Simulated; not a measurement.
# The vacancy V_Ca in CaO (Fm-3m) at charge −1, part 2 of 2

Wanted: the geometry of V_Ca at charge −1 in CaO (Fm-3m), and the states that it brings. We take a cell of 54 host atoms with 1 Ca taken out.

Plane-wave PAW DFT, r2SCAN; relaxation and single points of a defect supercell at fixed charge in a uniform background.

So far: The structure; Relaxation, r2SCAN.

## Step 3: Levels and charges at this geometry

Level of this step: plane-wave PAW DFT, r2SCAN; single point of a charged defect supercell on the structure relaxed with r2SCAN; PAW set soft_1.

Defect states can disperse in a cell of this size, so the energy is taken again at a 2×2×2 shifted mesh, on the relaxed structure. This run also reports how far each state near the gap is spread, and the spin density at the nuclei.

The sampling is now a 2×2×2 shifted mesh.

qm1_M1.point/input.yaml

```yaml
crystal:
  checkpoint: "../qm1_M1.relax.run"
  host: checkpoint
total_charge: -1
basis:
  ecutwfc: 500
  xc_grid: 2
hamiltonian:
  xc: r2scan
  pseudopotentials: { kind: paw, paw: { folder: soft_1 } }
kpoints:
  mp_grid: { grid: [2, 2, 2], shift: [0.5, 0.5, 0.5] }
magnetization:
  spin_polarized: true
  initial_magnetization: 1
  spin_locking: { lock_magnetization: hard }
scf:
  occupations: { method: fermi_dirac, width: 0.01 }
  max_iter: 60
output:
  forces: true
  eigenvalues: true
  charged_corrections:
    epsilon: 3.85
    static_epsilon: 16.67
    defect_position: [0.666667, 0.666667, 0.333333]
  eigenstates: { localisation: true }
  populations: true
  efg: {}
checkpoint:
  read: "../qm1_M1.relax.run"
  write: "../qm1_M1.point.run"
  compress: false
  write_wavefunctions: false
  write_every: 100000
```

Run with:

```console
dft run input.yaml --threads 4 --pin off --max-ram 15073MiB --backend cpu --events-out ev --progress --plain --runs-dir out
```

Numbers of over 12 decimals in the logs are rounded to 6 here.

Log:

```text
[...]
crystal.checkpoint: the structure is that of <dir>, a `relax` run, at its step 10: its result, under r2scan at a charge of -1 e; 53 atoms read, 0 with a starting moment; crystal.structure_sha256 for this input is
[...]
Crystal: 53 atoms, lattice volume = 711.349 Å³
Basis set: ecut = 500 eV, 18149 PW (Γ), exchange–correlation on 150×150×150 points (8 copies of the dense FFT grid, shifted against one another)
Bands: 265, of which v1, the nominal top of the filled ones, is band 212 counted from 1 (211 counted from 0)
Symmetry: 1 space group operations
[...]
k-points: 4 of 8 (time reversal used)
[...]
Stability of the state it starts from, as read at its close in the collinear treatment: not read, because the mixer in use, unlike msr1, does not test its closes by its own steps (another_mixer); its run was given moments
Starting moments: Σ|m| = 1 μB on 53 of 53 sites; this step starts from the density that it was given
[...]
SCF iter  15: F=-62801.508063 eV  HF=-62801.508063 eV  |F-HF|=1.23e-9  |Δ(HF+E_count)|=   4.47e-9  Δρ=3.72e-7 (↑3.25e-7 ↓3.72e-7)  dr2=2.52e-9  dr2_τ=4.17e-11  dr2_m=4.17e-11  M=1.000 μB ∫|m|=1.195 μB  ethr=2.19e-12  ⟨swp⟩=2.1  Hψ=3717  notcnv=0
SCF 1 converged in 15 iterations: F = -62801.508063 eV  dr2 = 2.52e-9
[...]
this state was not tested for a lower state beside it, because the mixer in use, unlike msr1, does not test its closes by its own steps (another_mixer; see scf.mixing.algorithm and scf.lower_state_search)
SCF converged after 15 iterations
Magnetization: 1.0000 μB (212.0000 up, 211.0000 down)
Absolute magnetization: 1.1973 μB (∫|ρ↑−ρ↓|, with the PAW one-centre terms)
[...]
Per-site moments (μB) at R_I (Å): [(7.150614038822836e-5, 0.912900), (0.024475, 0.973382), (-0.000515398, 0.972954), [... 50 left out ...]
Free energy (F): -62801.508063 eV
[...]
Internal energy: -62801.502638 eV  (E = F + TS)
E sigma→0 (E₀):  -62801.505351 eV
Entropy (-TS):   -0.005425 eV (-0.102 meV/atom)
Fermi energy:    7.505905 (↑ 9.747720, ↓ 7.505905) eV
[...]
--- Forces (eV/Å), atoms counted from 1 ---
  atom   1  Ca     0.02299293     0.03627877     0.09252417
  atom   2  O     -0.01627489    -0.00413267     0.00889188
  [... 10 atoms left out ...]
  atom  13  Ca    -0.09635196    -0.00250631    -0.03139810
  [... 14 atoms left out ...]
  atom  28  O      0.01609640     0.02487442     0.02507583
  [... 3 atoms left out ...]
  atom  32  O     -0.00306446     0.05012289     0.03012800
  atom  33  Ca    -0.00369056    -0.09875238     0.01539270
  atom  34  O     -0.04693496     0.00193619    -0.02648457
  [... 2 atoms left out ...]
  atom  37  Ca     0.00074583    -0.08673031    -0.01944723
  [... 1 atom left out ...]
  atom  39  Ca     0.10928253     0.00183300    -0.02807923
  [... 4 atoms left out ...]
  atom  44  O      0.04410436    -0.00056635     0.02371836
  [... 1 atom left out ...]
  atom  46  O      0.00192979    -0.04591185    -0.03134289
  [... 3 atoms left out ...]
  atom  50  O     -0.01543662    -0.02370447    -0.02743306
  [... 3 atoms left out ...]
  max |Σ_I F_I| component: 2.11e-2 eV/Å
--- PAW observables at the nuclei: V_zz in 10²¹ V/m², potentials from the cell's mean, atoms counted from 1 ---
  [... 24 lines on atoms farther from the defect left out ...]
  atom  13  Ca V_zz =    -0.920211   η = 0.3659   by run symmetry: allowed
            electrostatic potential = -2217.083650 V   contact ρ = 41614.179857 e/Å³   contact ρ_s (e/Å³): all electrons -0.035457, valence -0.037025
  [... 28 lines on atoms farther from the defect left out ...]
  atom  28  O  V_zz =    +1.176218   η = 0.3188   by run symmetry: allowed
[...]
atom  32  O  V_zz =    +2.061905   η = 0.1603   by run symmetry: allowed
[...]
atom  33  Ca V_zz =    -0.959154   η = 0.2817   by run symmetry: allowed
[...]
atom  34  O  V_zz =    +2.316280   η = 0.1403   by run symmetry: allowed
[...]
atom  37  Ca V_zz =    -0.923382   η = 0.3657   by run symmetry: allowed
[...]
atom  39  Ca V_zz =    -0.935782   η = 0.3418   by run symmetry: allowed
[...]
atom  44  O  V_zz =    +2.333228   η = 0.1394   by run symmetry: allowed
[...]
atom  46  O  V_zz =    +2.068953   η = 0.1600   by run symmetry: allowed
[...]
atom  50  O  V_zz =    +1.173605   η = 0.3200   by run symmetry: allowed
[...]
--- Charged-cell corrections in eV (Makov–Payne, q = -1.000 e, ε = 3.850 of the electrons, 16.670 with the ions) ---
[...]
E_corr1          = +0.605071  (monopole, q²α_M/2εL)
  F Makov-Payne    = n/a  (the rows are of the electrons' constant alone; dft place-levels tells what screens the charge)
[...]
--- Band table (eV; the first three rows and the last of 8) ---
[...]
[... further k-points left out ...]
--- Löwdin populations: 53 sites ---
  site symbol       q [e]    m [muB]
     0     Ca      8.3299    -0.0012
     1      O      7.3617     0.0257
  [... 10 atoms left out ...]
    12     Ca      8.3247    -0.0016
  [... 14 atoms left out ...]
    27      O      7.3330     0.0907
  [... 3 atoms left out ...]
    31      O      7.3136     0.1247
    32     Ca      8.3247    -0.0017
    33      O      7.3084     0.1338
  [... 2 atoms left out ...]
    36     Ca      8.3249    -0.0016
  [... 1 atom left out ...]
    38     Ca      8.3246    -0.0018
  [... 4 atoms left out ...]
    43      O      7.3080     0.1344
  [... 1 atom left out ...]
    45      O      7.3134     0.1250
  [... 3 atoms left out ...]
    49      O      7.3330     0.0906
  [... 3 atoms left out ...]
  spilling = 0.018564 (of n_electrons = 423.000000)
```

The job ended after 3.8 min (4 threads of Arm Neoverse V2, shared host; peak memory 5 GiB; 15 min of CPU time).

The column dr2 measures how far the density is from self-consistency, as an energy; F and HF (Harris–Foulkes) agree once it is small.

Under r2SCAN at a 2×2×2 shifted mesh the largest force component on this structure is 0.11 eV/Å, so it isn't at rest in these settings.

From eigenstates.tsv, first k-point; energies on the run's zero. The participation number counts the atoms that a state is spread over, of 53; bands count from 0.

| spin | band | energy (eV) | occupation | participation | largest share on | share |
| --- | --- | --- | --- | --- | --- | --- |
| down | 204 | 7.186 | 1.00 | 19.6 | O28 | 0.11 |
| down | 205 | 7.192 | 1.00 | 18.9 | O34 | 0.10 |
| down | 206 | 7.212 | 1.00 | 20.6 | O12 | 0.06 |
| down | 207 | 7.329 | 1.00 | 19.6 | O50 | 0.12 |
| down | 208 | 7.330 | 1.00 | 21.0 | O28 | 0.10 |
| down | 209 | 7.343 | 1.00 | 15.1 | O44 | 0.13 |
| down | 210 | 7.548 | 0.01 | 14.0 | O28 | 0.15 |
| down | 211 | 7.564 | 0.00 | 12.5 | O44 | 0.14 |
| down | 212 | 12.308 | 0.00 | 43.0 | Ca5 | 0.04 |
| down | 213 | 12.344 | 0.00 | 42.3 | Ca5 | 0.03 |
| down | 214 | 12.358 | 0.00 | 42.9 | Ca9 | 0.03 |
| up | 206 | 7.117 | 1.00 | 22.6 | O34 | 0.06 |
| up | 207 | 7.128 | 1.00 | 20.9 | O12 | 0.06 |
| up | 208 | 7.142 | 1.00 | 14.8 | O50 | 0.16 |
| up | 209 | 7.252 | 1.00 | 29.6 | O28 | 0.05 |
| up | 210 | 7.381 | 1.00 | 29.3 | O14 | 0.04 |
| up | 211 | 7.390 | 1.00 | 28.2 | O50 | 0.06 |
| up | 212 | 12.308 | 0.00 | 43.0 | Ca5 | 0.04 |
| up | 213 | 12.344 | 0.00 | 42.4 | Ca5 | 0.03 |
| up | 214 | 12.359 | 0.00 | 42.9 | Ca9 | 0.03 |
| up | 215 | 12.875 | 0.00 | 41.8 | Ca29 | 0.04 |
| up | 216 | 12.881 | 0.00 | 41.8 | Ca23 | 0.04 |

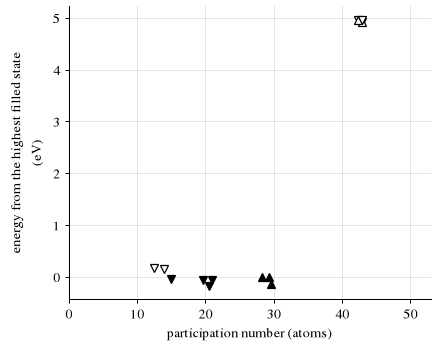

States next to the filling edge at the first k-point: energy against spread. Filled marks are occupied, open marks empty; triangles up and down are the spins.

Löwdin populations of the atoms near the centre, and their excess over far atoms of the same element, which can also hold differences between inequivalent host sites (the log counts sites from 0):

| atom | distance from the centre (Å) | electrons | excess |
| --- | --- | --- | --- |
| O32 | 2.52 | 7.314 | -0.047 |
| O44 | 2.52 | 7.308 | -0.053 |
| O50 | 2.52 | 7.333 | -0.028 |
| O34 | 2.52 | 7.308 | -0.053 |
| O28 | 2.52 | 7.333 | -0.028 |
| O46 | 2.52 | 7.313 | -0.048 |
| Ca37 | 3.27 | 8.325 | -0.005 |
| Ca33 | 3.27 | 8.325 | -0.006 |

The largest moments in the atoms' spheres: O44 0.12, O34 0.12, O46 0.11, O32 0.11, O6 0.09, O28 0.08 μB.

Contact couplings A = (2/3) μ0 ge μB gN μN ρs / (2S h), for each element's most abundant magnetic isotope:

| atom | isotope | distance from the centre (Å) | contact spin density (e/Å³) | A (MHz) |
| --- | --- | --- | --- | --- |
| O44 | 17O | 2.52 | 0.115 | -10.3 |
| O34 | 17O | 2.52 | 0.115 | -10.3 |
| O46 | 17O | 2.52 | 0.107 | -9.6 |
| O32 | 17O | 2.52 | 0.106 | -9.6 |
| O6 | 17O | 7.08 | 0.0845 | -7.6 |
| O28 | 17O | 2.52 | 0.0760 | -6.8 |
| O50 | 17O | 2.52 | 0.0759 | -6.8 |
| O48 | 17O | 5.28 | 0.0216 | -1.9 |
| O36 | 17O | 5.28 | 0.0216 | -1.9 |
| O2 | 17O | 5.28 | 0.0214 | -1.9 |

From the caveats of place-levels on the r2SCAN run of this state at a 2×2×2 shifted mesh, each cut to its opening words:

- charge −1 (1 μB): it parts from the run at its places by a charge that spreads by about 3.4 Å along one vector (1.4 Å or more is wide), by its potential at epsilon 3.85, taken [...]
- charge −1 (1 μB): its alignment with the host at atomic sites is doubtful: the cell is too small to show whether the defect's potential has decayed: take a larger one
- charge −1 (1 μB): flagged: stability check not made

## Step 4: Summary of results

| Item | Value |
| --- | --- |
| charge | −1 |
| total moment | 1.00 μB, locked in the input |
| energy gained in the first finished relaxation of this state as set up | 1.98 eV, from the randomly displaced start |
| largest displacement from the ideal sites | 0.16 Å |
| atoms nearest to the centre | O 2.52, O 2.52, O 2.52, O 2.52, O 2.52, O 2.52 Å |
| states at the filling edge | filled in part |
| largest moment in an atom's sphere | 0.12 μB on O44; 3 others come within a tenth of that |

**Reading.** At charge −1 the cell relaxes by 1.98 eV from its start (a figure that depends in part on that start) in its first finished relaxation; after the last one (r2SCAN) atoms stand up to 0.16 Å from the ideal sites. place-levels (r2SCAN) holds charge −1 at 1 μB, and puts (0/−1) at 0.12 eV and (−1/−2) at 0.40 eV above the valence top, with a gap of 4.18 eV. The energy fell by 1.982 eV from the randomly displaced start; against the sites as typed, O32 ends farthest off, by 0.16 Å, once the mean shift is taken out. Against a neutral run at the same places, place-levels reads the difference in charge as wide (3.39 Å where it is widest against the cell, wide from 1.42 Å); the carrier so read can be that of either run. Under r2SCAN at a 2×2×2 shifted mesh, some levels at the filling edge are filled in part, under a smearing of 0.01 eV. Under r2SCAN the spin or a carrier reads as spread out; as far as it is, those hyperfine couplings shrink as the cell grows and aren't those of a centre alone. What this leaves open: r2SCAN makes the gap too small and tends to spread out bound carriers; force components of up to 0.11 eV/Å remain in a run at the final settings.

[Logs are printed without paths, hosts, clocks, repeated set-up lines and the standing remarks that a program may print on its own settings, such as how far it seeks lower states.]

[Hosts, paths, dates, database ids (printed as entryN), source tags and the programs' standing remarks are cut or masked in the printed files.]

[A defect's name tells the site on which it was built; relaxed atoms can leave that site.]

[For some hosts the program warned that the k-mesh of the response run may be too coarse for force constants and the static dielectric constant; such warnings are not shown here.]
